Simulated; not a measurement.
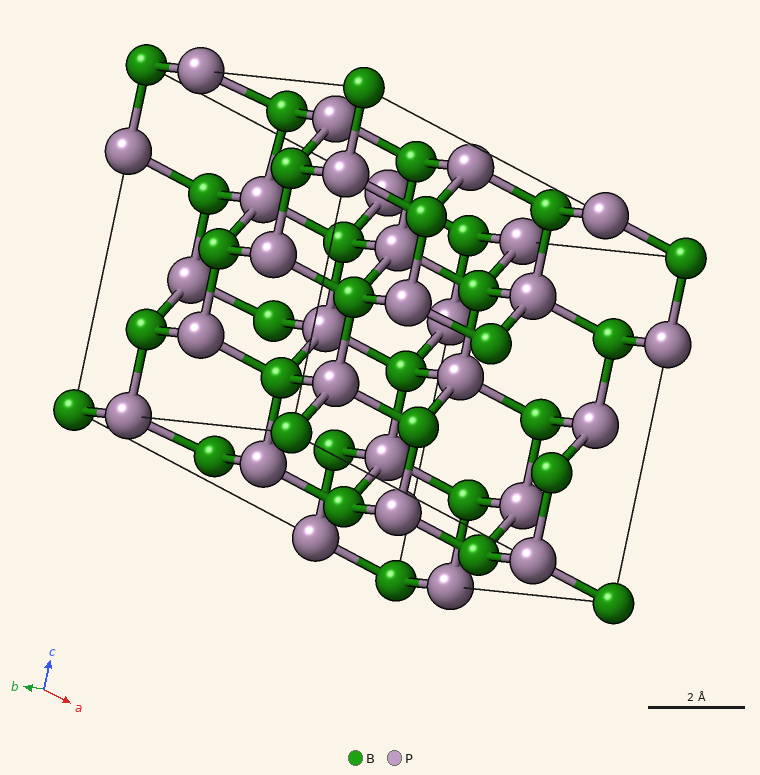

The starting structure (ball-and-stick view of the cell of the calculation, seen at an oblique angle). An atom can appear more than once, as a periodic image.

## B16P15: geometry relaxation (part 1 of 3)

B16P15 (defect cell, 31 atoms in the cell), computed with DFT PBE, scalar-relativistic, plane waves, PAW, spin-polarised.

The structure derives from a Materials Project entry. It belongs to a series of runs on one base structure; here: P vacancy (site d), charge +0, atoms relaxed at the host's cell.

**Output**
```
Engine: dft, x86_64-unknown-linux-gnu
Pseudopotentials: kind: paw
Pseudopotential: B, paw, valence charge 3, recommended cutoff 420 eV (normal), B.paw
Pseudopotential: P, paw, valence charge 5, recommended cutoff 420 eV (normal), P.paw
Functional definition: PBE
  parameter kappa = 0.804
  parameter beta = 0.06672455060314922
  exchange = pbe_x(kappa = kappa, mu = beta*pi^2/3)
  correlation = pbe_c(beta = beta)
Crystal: 31 atoms, lattice volume = 376.337 Å³
Basis set: ecut = 420 eV, 7395 PW (Γ), exchange–correlation on 108×108×108 points (8 copies of the dense FFT grid, shifted against one another)
Bands: 93, of which v1, the nominal top of the filled ones, is band 62 counted from 1 (61 counted from 0)
Symmetry: 1 space group operations
Space group: P1 (ITA 1), of the structure as read, at distance tolerance 7.2e-5 Å
Magnetic group: BNS 1.1 (UNI 1), of the structure as read, at distance tolerance 7.2e-5 Å
k-points: 4 of 8 (time reversal used)
Non-local potential: B, projectors of the file, l = 0: 2, l = 1: 2, l = 2: 1
Non-local potential: P, projectors of the file, l = 0: 2, l = 1: 2, l = 2: 2
PAW form: soft (Blöchl's): semilocal exchange-correlation on the pseudo side does not see the compensation charge
PAW one-centre angular grid: B, 110 points (default); XC on 64 Gauss nodes
PAW one-centre angular grid: P, 110 points (default); XC on 64 Gauss nodes
Initial density: superposition of atomic densities (chi_scale 0.1, normalization cell)
Starting moments: Σ|m| = 1 μB on 4 of 31 sites
Initial wavefunctions: pseudopotential atomic-orbital guess
Functional: x = pbe(κ = 0.804, μ = 0.2195149727645171), c = pbe(β = 0.06672455060314922)
SCF iter   1: F=—  HF=-13846.405520 eV  |F-HF|=—  |Δ(HF+E_count)|=         —  Δρ=4.31e-2 (↑4.23e-2 ↓4.31e-2)  dr2=2.91e1  dr2_m=1.44e-2  M=0.500 μB ∫|m|=0.591 μB  β_m=0.30  ethr=3.10e-3  ⟨swp⟩=7.4  Hψ=3753  notcnv=0  defer=50
preconditioner: auto → Resta (q_TF=auto, 2.264 Å⁻¹)  ε∞=5.0  [insulator: Δε(μ)=0.050 eV  Ē_g=10.640 eV  σ=0.010 eV  W_gap=1.00  n_scr=78 (ndim 8)  ℏωp=21.2 eV  f_vac=0.000  D(μ)=0.05/eV (n_scr^D=0)  ε∞_Penn≈5.0]
spin=Collinear: Resta preconditioning applied to the charge; magnetization (m = ρ↑ − ρ↓) channel mixes plain (no charge-response kernel on spin).
SCF iter   2: F=—  HF=-13840.806375 eV  |F-HF|=—  |Δ(HF+E_count)|=    5.60e0  Δρ=2.88e-2 (↑2.82e-2 ↓2.88e-2)  dr2=1.23e1  dr2_m=8.16e-3  M=0.500 μB ∫|m|=0.577 μB  β_m=0.30  ethr=3.10e-3  ⟨swp⟩=2.0  Hψ=1266  notcnv=0  defer=194
SCF iter   3: F=—  HF=-13837.200321 eV  |F-HF|=—  |Δ(HF+E_count)|=    3.61e0  Δρ=8.23e-3 (↑7.84e-3 ↓8.23e-3)  dr2=9.38e-1  dr2_m=5.03e-3  M=0.500 μB ∫|m|=0.568 μB  β_m=0.30  ethr=3.10e-3  ⟨swp⟩=3.0  Hψ=1158  notcnv=0  defer=194
SCF iter   4: F=—  HF=-13837.004544 eV  |F-HF|=—  |Δ(HF+E_count)|=   1.96e-1  Δρ=2.13e-3 (↑2.13e-3 ↓2.06e-3)  dr2=4.95e-2  dr2_m=3.12e-3  M=0.500 μB ∫|m|=0.564 μB  β_m=0.30  ethr=7.62e-4  ⟨swp⟩=3.2  Hψ=1267  notcnv=0  defer=190
SCF iter   5: F=—  HF=-13837.019717 eV  |F-HF|=—  |Δ(HF+E_count)|=   1.52e-2  Δρ=1.45e-3 (↑1.45e-3 ↓1.25e-3)  dr2=1.10e-2  dr2_m=1.96e-3  M=0.500 μB ∫|m|=0.562 μB  β_m=0.30  ethr=4.03e-5  ⟨swp⟩=3.0  Hψ=1256  notcnv=0  defer=190
SCF iter   6: F=—  HF=-13837.032076 eV  |F-HF|=—  |Δ(HF+E_count)|=   1.24e-2  Δρ=7.09e-4 (↑7.09e-4 ↓7.02e-4)  dr2=1.17e-3  dr2_m=1.28e-3  M=0.500 μB ∫|m|=0.560 μB  β_m=0.30  ethr=8.93e-6  ⟨swp⟩=2.4  Hψ=1140  notcnv=0  defer=190
SCF iter   7: F=—  HF=-13837.034997 eV  |F-HF|=—  |Δ(HF+E_count)|=   2.92e-3  Δρ=5.43e-4 (↑5.11e-4 ↓5.43e-4)  dr2=1.61e-4  dr2_m=9.10e-4  M=0.500 μB ∫|m|=0.560 μB  β_m=0.30  ethr=9.49e-7  ⟨swp⟩=2.0  Hψ=1108  notcnv=0  defer=190
Mixer restart at iter 7: flushing history
spin-set hold released at iteration 7 (site moments contracting): the magnetisation degrees of freedom join the quasi-Newton model from the next iteration; the mixer history was flushed
SCF iter   8: F=—  HF=-13837.035878 eV  |F-HF|=—  |Δ(HF+E_count)|=   8.81e-4  Δρ=4.63e-4 (↑4.63e-4 ↓4.56e-4)  dr2=8.85e-5  dr2_m=7.02e-4  M=0.500 μB ∫|m|=0.561 μB  β_m=0.47  ethr=1.31e-7  ⟨swp⟩=2.5  Hψ=988  notcnv=0  defer=190
SCF iter   9: F=—  HF=-13837.038562 eV  |F-HF|=—  |Δ(HF+E_count)|=   2.68e-3  Δρ=3.51e-4 (↑3.51e-4 ↓3.51e-4)  dr2=5.02e-5  dr2_m=4.19e-4  M=0.500 μB ∫|m|=0.582 μB  β_m=0.82  ethr=7.20e-8  ⟨swp⟩=3.4  Hψ=1453  notcnv=0  defer=190
SCF iter  10: F=—  HF=-13837.040412 eV  |F-HF|=—  |Δ(HF+E_count)|=   1.85e-3  Δρ=3.83e-4 (↑3.83e-4 ↓2.98e-4)  dr2=8.62e-5  dr2_m=3.95e-4  M=0.500 μB ∫|m|=0.626 μB  β_m=0.91  ethr=4.08e-8  ⟨swp⟩=3.4  Hψ=1403  notcnv=0  defer=190
SCF iter  11: F=—  HF=-13837.042076 eV  |F-HF|=—  |Δ(HF+E_count)|=   1.66e-3  Δρ=3.24e-4 (↑3.24e-4 ↓2.95e-4)  dr2=2.44e-5  dr2_m=3.26e-4  M=0.501 μB ∫|m|=0.672 μB  β_m=0.15  ethr=4.08e-8  ⟨swp⟩=3.4  Hψ=1439  notcnv=0  defer=190
SCF iter  12: F=—  HF=-13837.043440 eV  |F-HF|=—  |Δ(HF+E_count)|=   1.36e-3  Δρ=3.01e-4 (↑3.01e-4 ↓2.54e-4)  dr2=5.05e-5  dr2_m=2.60e-4  M=0.501 μB ∫|m|=0.713 μB  β_m=0.19  ethr=1.27e-8  ⟨swp⟩=27.6  Hψ=9597  notcnv=0
SCF iter  13: F=—  HF=-13837.045229 eV  |F-HF|=—  |Δ(HF+E_count)|=   1.79e-3  Δρ=2.23e-4 (↑2.23e-4 ↓1.68e-4)  dr2=5.59e-5  dr2_m=1.26e-4  M=0.501 μB ∫|m|=0.779 μB  β_m=0.94  ethr=1.98e-8  ⟨swp⟩=4.1  Hψ=1572  notcnv=0
SCF iter  14: F=—  HF=-13837.045846 eV  |F-HF|=—  |Δ(HF+E_count)|=   6.17e-4  Δρ=1.49e-4 (↑1.40e-4 ↓1.49e-4)  dr2=1.56e-4  dr2_m=5.52e-5  M=0.500 μB ∫|m|=0.903 μB  β_m=0.97  ethr=1.98e-8  ⟨swp⟩=5.0  Hψ=1909  notcnv=0
SCF iter  15: F=—  HF=-13837.046070 eV  |F-HF|=—  |Δ(HF+E_count)|=   2.25e-4  Δρ=9.18e-5 (↑7.16e-5 ↓9.18e-5)  dr2=5.12e-5  dr2_m=1.87e-5  M=0.501 μB ∫|m|=0.826 μB  β_m=0.75  ethr=1.98e-8  ⟨swp⟩=4.4  Hψ=1606  notcnv=0
SCF iter  16: F=—  HF=-13837.046117 eV  |F-HF|=—  |Δ(HF+E_count)|=   4.62e-5  Δρ=7.78e-5 (↑6.25e-5 ↓7.78e-5)  dr2=1.25e-5  dr2_m=1.59e-5  M=0.500 μB ∫|m|=0.830 μB  β_m=0.88  ethr=1.27e-8  ⟨swp⟩=15.5  Hψ=6294  notcnv=0
SCF iter  17: F=—  HF=-13837.046194 eV  |F-HF|=—  |Δ(HF+E_count)|=   7.75e-5  Δρ=5.72e-5 (↑5.11e-5 ↓5.72e-5)  dr2=1.09e-5  dr2_m=9.09e-6  M=0.500 μB ∫|m|=0.838 μB  β_m=0.94  ethr=1.01e-8  ⟨swp⟩=15.5  Hψ=6402  notcnv=0
SCF iter  18: F=—  HF=-13837.046290 eV  |F-HF|=—  |Δ(HF+E_count)|=   9.54e-5  Δρ=3.03e-5 (↑3.01e-5 ↓3.03e-5)  dr2=2.37e-5  dr2_m=1.14e-6  M=0.500 μB ∫|m|=0.860 μB  β_m=0.81  ethr=8.82e-9  ⟨swp⟩=17.0  Hψ=7383  notcnv=0
SCF iter  19: F=—  HF=-13837.046293 eV  |F-HF|=—  |Δ(HF+E_count)|=   3.71e-6  Δρ=2.21e-5 (↑2.21e-5 ↓1.23e-5)  dr2=4.23e-6  dr2_m=7.00e-7  M=0.500 μB ∫|m|=0.859 μB  β_m=0.91  ethr=8.82e-9  ⟨swp⟩=11.0  Hψ=5586  notcnv=0
SCF iter  20: F=—  HF=-13837.046292 eV  |F-HF|=—  |Δ(HF+E_count)|=   1.43e-6  Δρ=1.55e-5 (↑1.55e-5 ↓1.27e-5)  dr2=6.85e-7  dr2_m=6.28e-7  M=0.500 μB ∫|m|=0.856 μB  β_m=0.95  ethr=3.44e-9  ⟨swp⟩=13.9  Hψ=5720  notcnv=0
SCF iter  21: F=—  HF=-13837.046298 eV  |F-HF|=—  |Δ(HF+E_count)|=   6.03e-6  Δρ=6.34e-6 (↑6.34e-6 ↓1.99e-6)  dr2=2.46e-7  dr2_m=5.31e-8  M=0.500 μB ∫|m|=0.861 μB  β_m=0.98  ethr=5.57e-10  ⟨swp⟩=14.9  Hψ=6090  notcnv=0
SCF iter  22: F=-13837.046298 eV  HF=-13837.046298 eV  |F-HF|=4.18e-10  |Δ(HF+E_count)|=   1.33e-7  Δρ=1.01e-6 (↑7.50e-7 ↓1.01e-6)  dr2=5.94e-9  dr2_m=2.11e-9  M=0.500 μB ∫|m|=0.861 μB  ethr=2.00e-10  ⟨swp⟩=11.0  Hψ=4485  notcnv=0
SCF 1 converged in 22 iterations: F = -13837.046298 eV  dr2 = 5.94e-9
  greatest PAW one-centre occupation: 0.776 electrons in one spin orbital (limit 2), on the P atom at site 27 (counted from 0), in its partial waves of l = 0
relax step   1: F+E_penalty+E_count = -13837.04629806 eV  Δ(F+E_penalty+E_count) = +0.000e0 eV  max|allowed force component| = 2.265e0 eV/Å  Δτ_max = 0.0000 Å  (22 SCF iters, dr2 threshold 1.56e-5 eV, accepted)
Initial density: handed on by an earlier stage of this run
Starting moments: Σ|m| = 1 μB on 4 of 31 sites; this step starts from the density that it was given
Initial wavefunctions: those handed on with the density
iter 1 solved again at ethr=9.89e-5 eV; its pass at ethr=3.10e-3 eV (dr2=1.22e-1 eV) is discarded
SCF iter   1: F=—  HF=-13837.520107 eV  |F-HF|=—  |Δ(HF+E_count)|=         —  Δρ=2.96e-3 (↑2.72e-3 ↓2.96e-3)  dr2=1.19e-1  dr2_m=1.60e-3  M=0.500 μB ∫|m|=0.854 μB  β_m=0.30  ethr=9.89e-5  ⟨swp⟩=2.8  Hψ=2588  notcnv=0  defer=194
preconditioner: auto → Resta (q_TF=auto, 2.264 Å⁻¹)  ε∞=5.1  [insulator: Δε(μ)=0.068 eV  Ē_g=10.520 eV  σ=0.010 eV  W_gap=1.00  n_scr=78 (ndim 8)  ℏωp=21.2 eV  f_vac=0.000  D(μ)=0.00/eV (n_scr^D=0)  ε∞_Penn≈5.1]
spin=Collinear: Resta preconditioning applied to the charge; magnetization (m = ρ↑ − ρ↓) channel mixes plain (no charge-response kernel on spin).
SCF iter   2: F=—  HF=-13837.505855 eV  |F-HF|=—  |Δ(HF+E_count)|=   1.43e-2  Δρ=2.09e-3 (↑1.90e-3 ↓2.09e-3)  dr2=5.42e-2  dr2_m=8.71e-4  M=0.500 μB ∫|m|=0.852 μB  β_m=0.62  ethr=9.68e-5  ⟨swp⟩=2.0  Hψ=567  notcnv=0  defer=194
SCF iter   3: F=—  HF=-13837.496963 eV  |F-HF|=—  |Δ(HF+E_count)|=   8.89e-3  Δρ=3.49e-4 (↑3.49e-4 ↓2.58e-4)  dr2=1.74e-3  dr2_m=7.48e-5  M=0.500 μB ∫|m|=0.837 μB  β_m=0.60  ethr=4.40e-5  ⟨swp⟩=3.0  Hψ=1044  notcnv=0  defer=194
SCF iter   4: F=—  HF=-13837.497042 eV  |F-HF|=—  |Δ(HF+E_count)|=   7.94e-5  Δρ=1.55e-4 (↑1.41e-4 ↓1.55e-4)  dr2=1.63e-4  dr2_m=2.92e-5  M=0.500 μB ∫|m|=0.831 μB  β_m=0.75  ethr=1.42e-6  ⟨swp⟩=3.0  Hψ=1151  notcnv=0  defer=194
SCF iter   5: F=—  HF=-13837.497229 eV  |F-HF|=—  |Δ(HF+E_count)|=   1.87e-4  Δρ=8.79e-5 (↑8.79e-5 ↓7.47e-5)  dr2=2.52e-5  dr2_m=1.90e-5  M=0.500 μB ∫|m|=0.820 μB  β_m=0.87  ethr=1.33e-7  ⟨swp⟩=2.4  Hψ=1015  notcnv=0  defer=194
iter 6 did not close the SCF: its close was put off for a magnetic moment that had not settled (scf_convergence_deferred on its scf_iter line)
SCF iter   6: F=-13837.497325 eV  HF=-13837.497316 eV  |F-HF|=8.68e-6  |Δ(HF+E_count)|=   8.69e-5  Δρ=7.30e-5 (↑7.30e-5 ↓4.04e-5)  dr2=1.69e-5  dr2_m=1.05e-5  M=0.500 μB ∫|m|=0.809 μB  β_m=0.94  ethr=2.05e-8  ⟨swp⟩=23.5  Hψ=8178  notcnv=0
iter 7 did not close the SCF: its close was put off for a magnetic moment that had not settled (scf_convergence_deferred on its scf_iter line)
SCF iter   7: F=-13837.497367 eV  HF=-13837.497370 eV  |F-HF|=3.35e-6  |Δ(HF+E_count)|=   5.43e-5  Δρ=3.94e-5 (↑3.36e-5 ↓3.94e-5)  dr2=1.27e-5  dr2_m=3.53e-6  M=0.500 μB ∫|m|=0.799 μB  β_m=0.97  ethr=1.37e-8  ⟨swp⟩=12.0  Hψ=5892  notcnv=0
iter 8 did not close the SCF: its close was put off for a magnetic moment that had not settled (scf_convergence_deferred on its scf_iter line)
SCF iter   8: F=-13837.497388 eV  HF=-13837.497394 eV  |F-HF|=6.60e-6  |Δ(HF+E_count)|=   2.37e-5  Δρ=3.54e-5 (↑3.54e-5 ↓1.55e-5)  dr2=1.15e-5  dr2_m=1.63e-6  M=0.500 μB ∫|m|=0.790 μB  β_m=0.89  ethr=1.04e-8  ⟨swp⟩=11.6  Hψ=5692  notcnv=0
SCF iter   9: F=-13837.497402 eV  HF=-13837.497403 eV  |F-HF|=4.79e-7  |Δ(HF+E_count)|=   8.35e-6  Δρ=9.27e-6 (↑9.27e-6 ↓4.27e-6)  dr2=9.44e-7  dr2_m=8.22e-8  M=0.500 μB ∫|m|=0.782 μB  ethr=9.35e-9  ⟨swp⟩=11.4  Hψ=5760  notcnv=0
the starting moments were not kept: 1 of 4 ended reversed and 3 kept their direction, counting a site from 0.1 of the cell's largest site moment. The largest reversed, site 15 (counted from 0, in the order of the report's site_moments_mub), started with +0.25 μB and closes at -3.7e-2 μB in its sphere.
SCF 2 converged in 9 iterations: F = -13837.497402 eV  dr2 = 9.44e-7
  greatest PAW one-centre occupation: 0.777 electrons in one spin orbital (limit 2), on the P atom at site 27 (counted from 0), in its partial waves of l = 0
relax step   2: F+E_penalty+E_count = -13837.49740208 eV  Δ(F+E_penalty+E_count) = -4.511e-1 eV  max|allowed force component| = 9.727e-1 eV/Å  Δτ_max = 0.1374 Å  (9 SCF iters, dr2 threshold 1.00e-4 eV, accepted)
[... from here on the SCF iterations and repeated set-up lines of each step are left out, up to the last step ...]
SCF 3 converged in 13 iterations: F = -13837.673755 eV  dr2 = 6.61e-8
relax step   3: F+E_penalty+E_count = -13837.67375521 eV  Δ(F+E_penalty+E_count) = -1.764e-1 eV  max|allowed force component| = 9.999e-2 eV/Å  Δτ_max = 0.1029 Å  (13 SCF iters, dr2 threshold 5.91e-5 eV, accepted)
SCF 4 converged in 20 iterations: F = -13837.679018 eV  dr2 = 6.28e-11
relax step   4: F+E_penalty+E_count = -13837.67901823 eV  Δ(F+E_penalty+E_count) = -5.263e-3 eV  max|allowed force component| = 3.531e-2 eV/Å  Δτ_max = 0.0106 Å  (20 SCF iters, accepted)
SCF 5 converged in 13 iterations: F = -13837.679478 eV  dr2 = 3.04e-10
relax step   5: F+E_penalty+E_count = -13837.67947797 eV  Δ(F+E_penalty+E_count) = -4.597e-4 eV  max|allowed force component| = 1.085e-2 eV/Å  Δτ_max = 0.0031 Å  (13 SCF iters, accepted)
SCF iter   1: F=—  HF=-13837.679586 eV  |F-HF|=—  |Δ(HF+E_count)|=         —  Δρ=3.33e-5 (↑3.25e-5 ↓3.33e-5)  dr2=2.39e-5  dr2_m=1.78e-8  M=0.500 μB ∫|m|=0.548 μB  β_m=0.30  ethr=1.47e-7  ⟨swp⟩=2.5  Hψ=1478  notcnv=0  defer=189
preconditioner: auto → Resta (q_TF=auto, 2.264 Å⁻¹)  ε∞=5.1  [insulator: Δε(μ)=0.028 eV  Ē_g=10.535 eV  σ=0.010 eV  W_gap=0.95  n_scr=78 (ndim 8)  ℏωp=21.2 eV  f_vac=0.000  D(μ)=5.60/eV (n_scr^D=18)  ε∞_Penn≈5.1]
spin=Collinear: Resta preconditioning applied to the charge; magnetization (m = ρ↑ − ρ↓) channel mixes plain (no charge-response kernel on spin).
SCF iter   2: F=—  HF=-13837.679515 eV  |F-HF|=—  |Δ(HF+E_count)|=   7.16e-5  Δρ=2.26e-5 (↑2.18e-5 ↓2.26e-5)  dr2=9.06e-6  dr2_m=8.46e-9  M=0.500 μB ∫|m|=0.548 μB  β_m=0.55  ethr=1.94e-8  ⟨swp⟩=1.0  Hψ=856  notcnv=0  defer=190
SCF iter   3: F=—  HF=-13837.679512 eV  |F-HF|=—  |Δ(HF+E_count)|=   2.30e-6  Δρ=5.62e-6 (↑5.62e-6 ↓4.52e-6)  dr2=6.07e-7  dr2_m=4.47e-9  M=0.500 μB ∫|m|=0.548 μB  β_m=0.52  ethr=7.36e-9  ⟨swp⟩=2.0  Hψ=898  notcnv=0  defer=190
iter 4 did not close the SCF: its close was put off for a magnetic moment that had not settled (scf_convergence_deferred on its scf_iter line)
SCF iter   4: F=-13837.679512 eV  HF=-13837.679512 eV  |F-HF|=1.14e-8  |Δ(HF+E_count)|=   5.61e-8  Δρ=2.03e-6 (↑1.73e-6 ↓2.03e-6)  dr2=4.15e-8  dr2_m=1.07e-9  M=0.500 μB ∫|m|=0.548 μB  β_m=0.61  ethr=8.13e-11  ⟨swp⟩=14.4  Hψ=5194  notcnv=0
iter 5 did not close the SCF: its close was put off for a magnetic moment that had not settled (scf_convergence_deferred on its scf_iter line)
SCF iter   5: F=-13837.679512 eV  HF=-13837.679512 eV  |F-HF|=1.13e-9  |Δ(HF+E_count)|=   3.30e-9  Δρ=8.64e-7 (↑8.64e-7 ↓6.93e-7)  dr2=4.54e-9  dr2_m=1.17e-9  M=0.500 μB ∫|m|=0.548 μB  β_m=0.73  ethr=3.37e-11  ⟨swp⟩=6.4  Hψ=3735  notcnv=0
iter 6 did not close the SCF: its close was put off for a magnetic moment that had not settled (scf_convergence_deferred on its scf_iter line)
SCF iter   6: F=-13837.679512 eV  HF=-13837.679512 eV  |F-HF|=1.42e-9  |Δ(HF+E_count)|=   4.93e-9  Δρ=6.04e-7 (↑6.04e-7 ↓5.09e-7)  dr2=9.81e-10  dr2_m=9.80e-10  M=0.500 μB ∫|m|=0.548 μB  β_m=0.87  ethr=3.69e-12  ⟨swp⟩=5.9  Hψ=3727  notcnv=0
iter 7 did not close the SCF: its close was put off for a magnetic moment that had not settled (scf_convergence_deferred on its scf_iter line)
SCF iter   7: F=-13837.679512 eV  HF=-13837.679512 eV  |F-HF|=1.28e-9  |Δ(HF+E_count)|=   4.33e-9  Δρ=6.58e-7 (↑6.58e-7 ↓4.30e-7)  dr2=9.47e-10  dr2_m=9.86e-10  M=0.500 μB ∫|m|=0.548 μB  β_m=0.93  ethr=1.00e-12  ⟨swp⟩=5.1  Hψ=3472  notcnv=0
iter 8 did not close the SCF: its close was put off for a magnetic moment that had not settled (scf_convergence_deferred on its scf_iter line)
SCF iter   8: F=-13837.679512 eV  HF=-13837.679512 eV  |F-HF|=1.49e-9  |Δ(HF+E_count)|=   1.11e-8  Δρ=5.69e-7 (↑5.69e-7 ↓4.18e-7)  dr2=3.50e-10  dr2_m=8.24e-10  M=0.500 μB ∫|m|=0.548 μB  β_m=0.97  ethr=1.00e-12  ⟨swp⟩=5.5  Hψ=3868  notcnv=0
iter 9 did not close the SCF: its close was put off for a magnetic moment that had not settled (scf_convergence_deferred on its scf_iter line)
SCF iter   9: F=-13837.679512 eV  HF=-13837.679512 eV  |F-HF|=1.17e-9  |Δ(HF+E_count)|=   1.48e-8  Δρ=5.17e-7 (↑5.17e-7 ↓3.70e-7)  dr2=3.33e-10  dr2_m=6.67e-10  M=0.500 μB ∫|m|=0.548 μB  β_m=0.98  ethr=1.00e-12  ⟨swp⟩=5.4  Hψ=4009  notcnv=0
iter 10 did not close the SCF: its close was put off for a magnetic moment that had not settled (scf_convergence_deferred on its scf_iter line)
SCF iter  10: F=-13837.679512 eV  HF=-13837.679512 eV  |F-HF|=2.22e-10  |Δ(HF+E_count)|=   3.75e-8  Δρ=4.50e-7 (↑4.50e-7 ↓2.31e-7)  dr2=1.16e-9  dr2_m=3.48e-10  M=0.500 μB ∫|m|=0.548 μB  β_m=0.99  ethr=1.00e-12  ⟨swp⟩=5.2  Hψ=4297  notcnv=0
iter 11 did not close the SCF: its close was put off for a magnetic moment that had not settled (scf_convergence_deferred on its scf_iter line)
SCF iter  11: F=-13837.679512 eV  HF=-13837.679512 eV  |F-HF|=1.69e-9  |Δ(HF+E_count)|=   1.92e-8  Δρ=4.58e-7 (↑4.58e-7 ↓2.30e-7)  dr2=2.63e-9  dr2_m=2.48e-10  M=0.500 μB ∫|m|=0.548 μB  β_m=0.94  ethr=1.00e-12  ⟨swp⟩=6.9  Hψ=4916  notcnv=0
SCF iter  12: F=-13837.679512 eV  HF=-13837.679512 eV  |F-HF|=4.73e-11  |Δ(HF+E_count)|=  6.73e-10  Δρ=2.54e-7 (↑2.54e-7 ↓1.05e-7)  dr2=3.24e-10  dr2_m=1.02e-10  M=0.500 μB ∫|m|=0.548 μB  ethr=1.00e-12  ⟨swp⟩=5.5  Hψ=3606  notcnv=0
SCF 6 converged in 12 iterations: F = -13837.679512 eV  dr2 = 3.24e-10
relax step   6: F+E_penalty+E_count = -13837.67951240 eV  Δ(F+E_penalty+E_count) = -3.443e-5 eV  max|allowed force component| = 9.761e-4 eV/Å  Δτ_max = 0.0007 Å  (12 SCF iters, accepted)
```

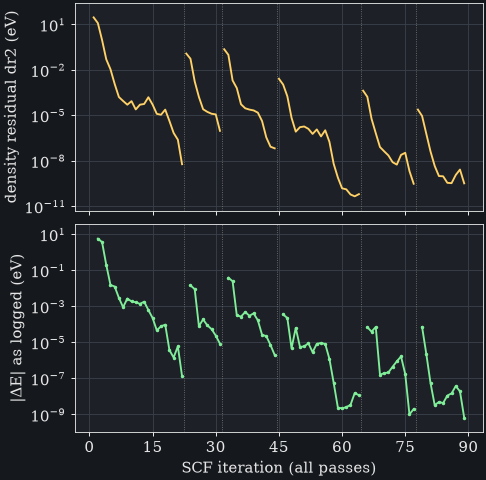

Convergence of the self-consistent field: density residual dr2 and size of the energy change against the SCF iteration. The dotted lines part the SCF passes of the relaxation: geometry steps, rejected trials and re-solves on a re-selected basis. The 6 passes take 9 to 22 iterations each, 89 in all.

The PBE relaxation behind this (31 atoms in its input) took 1.8 min (wall time) on 4 threads of Intel Xeon Platinum 8488C (Sapphire Rapids), with a peak memory of 1.1 GiB. The command was `dft run input.yaml --threads 4 --pin off --max-ram 10240MiB --backend cpu --events-out ev --progress --plain --runs-dir out`. The machine was shared, so the time is rough. The program was a development build.
